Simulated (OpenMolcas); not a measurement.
## Multiconfigurational calculation for Pr⁴⁺

System: Pr⁴⁺, among 8 point charges of −0.5 e at 2.68 Å, hexagonal bipyramid (D6h), axial distortion 0.94, whose field is part of the energies.
Method: state-averaged CASSCF, active space 1 electron in the shell 4f, basis ANO-RCC-VTZP, DKH2 scalar Hamiltonian, spin-orbit coupling by RASSI with atomic mean-field integrals (OpenMolcas).

**Input file**
```
&GATEWAY
Coord
1

Pr 0.0 0.0 0.0
Basis=ANO-RCC-VTZP
Group=XYZ
NoMove
AngMom=0.0 0.0 0.0
AMFI
XField
4 Angstrom 0
2.680000 0.000000 0.000000 -0.500000
1.340000 2.320948 0.000000 -0.500000
1.340000 -2.320948 0.000000 -0.500000
0.000000 0.000000 2.519200 -0.500000
&SEWARD
&RASSCF
FileOrb=start.orb
Symmetry=2
Spin=2
nActEl=1 0 0
Inactive=15 12
Ras2=0 7
CIRoot=7 7 1
SDav=7
CIMx=300
Iter=120 100
PrWF=0.3
OrbListing=Nothing
MaxOrb=0
>>> COPY $Project.JobIph JOB001
&RASSI
NrOfJobIphs=1 7
1 2 3 4 5 6 7
IphNames
JOB001
EJob
SpinOrbit
DIPRint=1.0
SOCoupling=1000.0
Subsets=2
Property=9
'ANGMOM' 1 'ANGMOM' 2 'ANGMOM' 3 'MLTPL  1' 1 'MLTPL  1' 2 'MLTPL  1' 3
'AMFI' 1 'AMFI' 2 'AMFI' 3
SOProperty=3
'ANGMOM' 1 'ANGMOM' 2 'ANGMOM' 3
```

The file start.orb holds starting orbitals from an earlier step. A driver script formed the levels outside the program, from RASSI's spin-orbit matrix and the active-space energies, averaged over the components of each term or state.

Hardware: 1 thread of Arm Neoverse V2, 112 GiB of memory available, shared host.

Launched with:
```bash
OMP_NUM_THREADS=1 MOLCAS_MEM=2252 MOLCAS_PROJECT=a pymolcas a.inp > a.log  # once for each step of the input, in one work folder
```

**Output (extracts)**
```
--- SEWARD ---
Basis set label: PR.ANO-RCC...8S7P5D3F2G1H.

      Electronic valence basis set:
      ------------------
      Associated Effective Charge  59.000000 au
      Associated Actual Charge     59.000000 au
      Nuclear Model: Point charge

      Shell  nPrim  nBasis  Cartesian Spherical Contaminant
         s      25       8        X
         p      22       7        X
         d      15       5                 X
         f      11       3                 X
         g       4       2                 X
         h       2       1                 X
                  Relativistic Douglas-Kroll-Hess integrals:
                    - DKH order of Hamiltonian: 2
                    - DKH order of Properties : 0
                  Atomic mean-field integrals
--- RASSCF ---
Wave function specifications:
      -----------------------------

      Number of closed shell electrons          54
      Number of electrons in active shells       1
      Max number of holes in RAS1 space          0
      Max nr of electrons in RAS3 space          0
      Number of inactive orbitals               27
      Number of active orbitals                  7
      Number of secondary orbitals              70
      Spin quantum number                      0.5
      State symmetry                             2
Orbital specifications:
      -----------------------

      Symmetry species                           1   2
                                                ag  au
      Frozen orbitals                            0   0
      Inactive orbitals                         15  12
      Active orbitals                            0   7
      RAS1 orbitals                              0   0
      RAS2 orbitals                              0   7
      RAS3 orbitals                              0   0
      Secondary orbitals                        36  34
      Deleted orbitals                           0   0
      Number of basis functions                 51  53
      Number of CSFs                             7
      Number of root(s) required                 7
      Iter CI   SX   CI       RASSCF       Energy    max ROT     max BLB   max BLB  Level Ln srch  Step   QN
          iter iter root      energy       change     param      element    value   shift minimum  type update
 Nr of preliminary CI iterations:   1
      Total energies have been shifted. Add                -9000.00 au
        1   1    9    0  -230.00720112    0.00E+00   1.67E-01*  11  24 2 -4.51E-01*  0.00   0.00    SX    NO
        2   1   11    0  -230.30384362   -2.97E-01* -7.41E-02   11  25 1  1.11E-01*  0.13   0.00    SX    NO
        3   1   10    0  -230.32054372   -1.67E-02* -4.54E-02   10  23 2 -2.77E-02*  0.01   0.00    SX    NO
        4   1   10    0  -230.32233267   -1.79E-03*  3.11E-02   11  25 1  1.33E-02*  0.07   0.00    SX    NO
        5   1   10    0  -230.32277751   -4.45E-04* -1.18E-02   13  27 1 -5.80E-03*  0.04   0.62    QN   YES
        6   1    8    0  -230.32306871   -2.91E-04*  3.70E-03   12  26 1 -9.16E-04*  0.05   1.05    QN   YES
        7   1    8    0  -230.32306939   -6.85E-07* -4.65E-03   15  21 2  3.60E-04*  0.05   0.53    SX   YES
        8   1    8    0  -230.32306859    7.99E-07*  3.83E-03   15  21 2 -4.21E-04*  0.05   0.47    SX   YES
        9   1    7    0  -230.32307095   -2.36E-06* -1.41E-03   16  22 2 -2.23E-04*  0.05   0.65    QN   YES
       10   1    6    0  -230.32307196   -1.01E-06* -1.19E-04   11  25 1  1.68E-05   0.05   1.00    QN   YES
       11   1    6    0  -230.32307196    1.22E-10  -5.21E-05   16  22 2 -1.13E-05   0.05   0.50    QN   YES
      Convergence after 11 iterations
       12   1    6    0  -230.32307196   -3.12E-09  -5.21E-05   12  26 1 -4.94E-06   0.05   0.50    QN   YES
      Natural orbitals and occupation numbers for root  1
      sym 2:   0.000000   0.000000   0.000000   0.000000   0.000000   1.000000   0.000000
      Natural orbitals and occupation numbers for root  2
      sym 2:   0.000000   1.000000  -0.000000   0.000000   0.000000  -0.000000   0.000000
      Natural orbitals and occupation numbers for root  3
      sym 2:   0.000000   0.000000  -0.000000  -0.000000   1.000000   0.000000  -0.000000
::    RASSCF root number  1 Total energy:  -9230.32339423
::    RASSCF root number  2 Total energy:  -9230.32339423
::    RASSCF root number  3 Total energy:  -9230.32329792
::    RASSCF root number  4 Total energy:  -9230.32329792
::    RASSCF root number  5 Total energy:  -9230.32313131
::    RASSCF root number  6 Total energy:  -9230.32254796
::    RASSCF root number  7 Total energy:  -9230.32244018
--- RASSI ---
SPIN-FREE ENERGIES:
  (Shifted by EMIN (a.u.) =      -9230.3233942265)

 SF State       Relative EMIN(au)   Rel lowest level(eV)    D:o, cm**(-1)      L_eff

     1             0.0000000000        0.0000000000              0.0000         3.0
     2             0.0000000000        0.0000000000              0.0000         3.0
     3             0.0000963086        0.0026206898             21.1373         3.0
     4             0.0000963086        0.0026206898             21.1373         3.0
     5             0.0002629196        0.0071544072             57.7042         3.0
     6             0.0008462670        0.0230280973            185.7341         3.0
     7             0.0009540451        0.0259608900            209.3887         3.0
     Dipole printing threshold changed to   1.00000000E+00
Eigenvalues of complex Hamiltonian:
   -----------------------------------
  (Shifted by EMIN (a.u.) =      -9230.3233942265)

 SO State       Relative EMIN(au)   Rel lowest level(eV)    D:o, cm**(-1)     J-value

     1            -0.0082594553        0.0000000000              0.0000         2.1
     2            -0.0082594553        0.0000000000              0.0000         2.1
     3            -0.0081231914        0.0037079290             29.9065         2.5
     4            -0.0081231914        0.0037079290             29.9065         2.5
     5            -0.0075308886        0.0198253104            159.9019         1.2
     6            -0.0075308886        0.0198253104            159.9019         1.2
     7             0.0062853533        0.3957844048           3192.2165         3.2
     8             0.0062853533        0.3957844048           3192.2165         3.2
     9             0.0063508411        0.3975664202           3206.5894         2.6
    10             0.0063508411        0.3975664202           3206.5894         2.6
    11             0.0064097610        0.3991697101           3219.5208         3.5
    12             0.0064097610        0.3991697101           3219.5208         3.5
    13             0.0071234288        0.4185896020           3376.1528         1.4
    14             0.0071234288        0.4185896020           3376.1528         1.4
Weights of the five most important spin-orbit-free states for each spin-orbit state.

 SO State  Total energy (au)           Spin-free states, spin, and weights
 -------------------------------------------------------------------------------------------------------
    1        -0.008259       1 0.5  0.3585    2 0.5  0.3585    3 0.5  0.1415    4 0.5  0.1415    5 0.5  0.0000
    2        -0.008259       1 0.5  0.3585    2 0.5  0.3585    3 0.5  0.1415    4 0.5  0.1415    5 0.5  0.0000
    3        -0.008123       5 0.5  0.4230    4 0.5  0.2885    3 0.5  0.2885    2 0.5  0.0000    1 0.5  0.0000
    4        -0.008123       5 0.5  0.4230    4 0.5  0.2885    3 0.5  0.2885    2 0.5  0.0000    1 0.5  0.0000
    5        -0.007531       6 0.5  0.4235    7 0.5  0.4174    2 0.5  0.0795    1 0.5  0.0795    5 0.5  0.0000
    6        -0.007531       6 0.5  0.4235    7 0.5  0.4174    2 0.5  0.0795    1 0.5  0.0795    5 0.5  0.0000
    7         0.006285       3 0.5  0.3585    4 0.5  0.3585    1 0.5  0.1415    2 0.5  0.1415    6 0.5  0.0000
    8         0.006285       3 0.5  0.3585    4 0.5  0.3585    1 0.5  0.1415    2 0.5  0.1415    6 0.5  0.0000
    9         0.006351       2 0.5  0.4202    1 0.5  0.4202    6 0.5  0.0911    7 0.5  0.0686    4 0.5  0.0000
   10         0.006351       2 0.5  0.4202    1 0.5  0.4202    6 0.5  0.0911    7 0.5  0.0686    4 0.5  0.0000
   11         0.006410       5 0.5  0.5770    4 0.5  0.2115    3 0.5  0.2115    2 0.5  0.0000    1 0.5  0.0000
   12         0.006410       5 0.5  0.5770    4 0.5  0.2115    3 0.5  0.2115    2 0.5  0.0000    1 0.5  0.0000
```

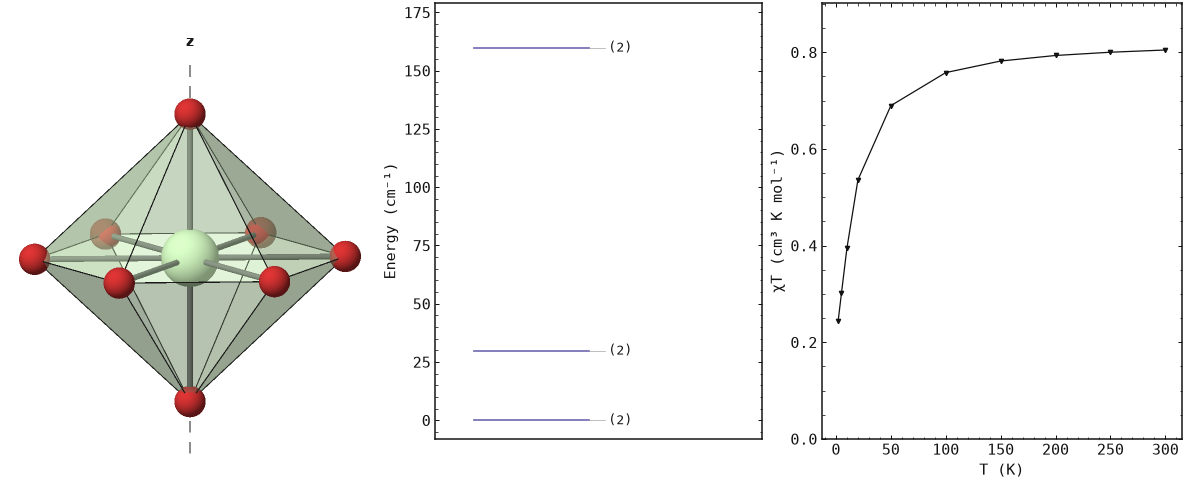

Pr⁴⁺ (4f) among 8 point charges of −0.5 e at 2.68 Å, arranged as: hexagonal bipyramid (D6h), axial distortion 0.94, with its levels and susceptibility. Labels give the representation in O, Td, D4 or D3 as the site allows (double group for half-integer spin) where it could be assigned and, in brackets, the degeneracy; spin-free states, where drawn, share the zero of the spin-orbit levels. Powder susceptibility by Van Vleck's formula. The ground level is a Kramers doublet, 100 % from states of spin multiplicity 2, effective J = 2.50, with |mJ| = 3/2 the largest share (100 %). Its principal g values are 0.00, 0.00 and 2.57, easy-axis. The next level lies at 30 cm⁻¹. The lowest J multiplet spreads over 160 cm⁻¹. χT is 0.244 cm³ K mol⁻¹ at 2 K and 0.805 at 300 K, an effective moment of 2.54 μB.

**Results in brief**

```tsv
quantity	value
outcome	converged
energy of the lowest spin-free term	−9230.32339 hartree
energy of the lowest spin-orbit level	−9230.33165 hartree
largest spread among components of a term	0.0 cm⁻¹
wall time	3.1 s
```

**Remarks**

Limits: point charges have no covalency.
